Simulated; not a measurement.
## Run report: C2H3NS, single-point calculation

- system: C2H3NS
- method: RHF-CCSD(T), frozen core/def2-TZVPP

The geometry comes from this level: PBE0-D4/def2-TZVP.

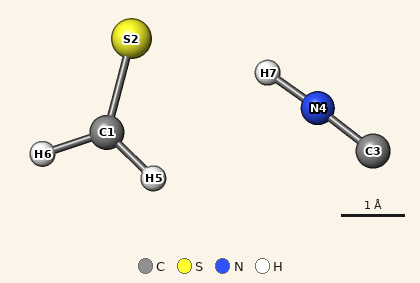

*The input geometry (ball-and-stick view, seen at a tilt; atoms are numbered from 1 in the order of the input).*

### Input file
```yaml
crystal:
  periodic: [false, false, false]
  atoms:
    - {symbol: C, position_ang: [-0.056321, 0.904824, -0.296311]}
    - {symbol: S, position_ang: [1.354439, 1.001192, 0.455955]}
    - {symbol: C, position_ang: [0.689504, -3.324213, 0.175633]}
    - {symbol: N, position_ang: [1.082652, -2.246390, 0.367463]}
    - {symbol: H, position_ang: [-0.526256, -0.050960, -0.530557]}
    - {symbol: H, position_ang: [-0.601517, 1.796092, -0.603451]}
    - {symbol: H, position_ang: [1.390428, -1.287762, 0.515464]}
basis:
  gaussian: {orbitals: def2-TZVPP}
correlation: {method: ccsd_t}
```

Hardware: 2 threads of Arm Neoverse V2, 23 GiB of memory available, shared host.

Launch command:
```bash
dft run in.yaml --threads 2 --pin off --events-out ev --progress --plain --max-ram 4352MiB
```

### The program's output
```
Functional definition: HF
  name "HF"
  cite "Fock, Z. Phys. 61, 126 (1930) doi:10.1007/BF01340294"
  parent pbe
  exchange = exact_x
  correlation = 0
1050 factors; integrals over basis functions are off by at most 1.1e-3 eV
mean field evaluation 1: about -14405.0972 eV, gradient 2.7e1 eV
mean field evaluation 2: about -14405.3349 eV, gradient 2.7e1 eV
mean field evaluation 4: about -14407.1101 eV, gradient 4.5e0 eV
mean field evaluation 8: about -14407.1662 eV, gradient 1.9e-1 eV
mean field evaluation 16: about -14406.5302 eV, gradient 1.3e1 eV
mean field -14407.16646071 eV, -529.4536019028 hartree, gradient 6.1e-6 eV, S^2 0.000000; 0 other end points of the search recorded, 0 dependent functions left out; unrestricted orbitals would lower it
8 core orbitals not correlated: weight in the atoms' cores, before any rotation towards them, 1.000 or more for the frozen orbitals, at most 0.000 for the correlated occupied ones
reference -14407.16646071 eV, -529.4536019028 hartree; 11, 11 occupied and 158, 158 virtual orbitals, 1050 factors
second order -18.25476356 eV of doubles, -0.00000000 eV of singles
cycle   1  -18.44841746 eV  change   -1.9e-1 eV  update   1.1e-1
cycle   2  -19.02005436 eV  change   -5.7e-1 eV  update   3.7e-2
cycle   3  -19.16751876 eV  change   -1.5e-1 eV  update   2.0e-2
cycle   4  -19.15460799 eV  change    1.3e-2 eV  update   5.6e-3
cycle   5  -19.15701226 eV  change   -2.4e-3 eV  update   2.6e-3
cycle   6  -19.15723100 eV  change   -2.2e-4 eV  update   7.4e-4
cycle   7  -19.15699536 eV  change    2.4e-4 eV  update   2.2e-4
cycle   8  -19.15701527 eV  change   -2.0e-5 eV  update   8.9e-5
cycle   9  -19.15702010 eV  change   -4.8e-6 eV  update   3.0e-5
cycle  10  -19.15699973 eV  change    2.0e-5 eV  update   1.0e-5
```

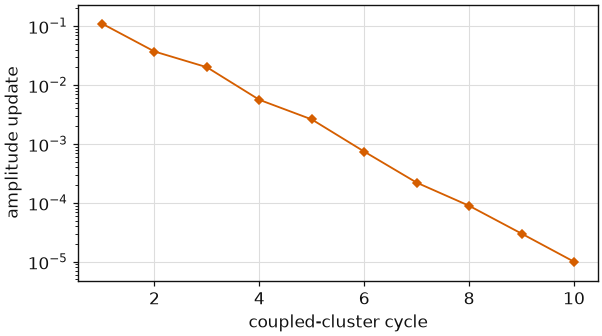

*Convergence of the coupled-cluster equations: amplitude update against the coupled-cluster cycle.*

The residual falls at every step.

```
perturbative correction -0.98384328 eV, -0.0361555737 hartree
Total energy: -14427.30730371 eV, -530.1937642314 hartree
```

### Key numbers

```tsv
quantity	value
outcome	converged
total energy	−14427.3073 eV
mean-field energy	−14407.1665 eV
CCSD correlation	−19.1570 eV
(T) correction	−0.9838 eV
T1 diagnostic	0.017
SCF solution under orbital rotations	stable within restricted orbitals
wall time	36 s (CPU time 71 s)
peak memory	1.6 GiB
```
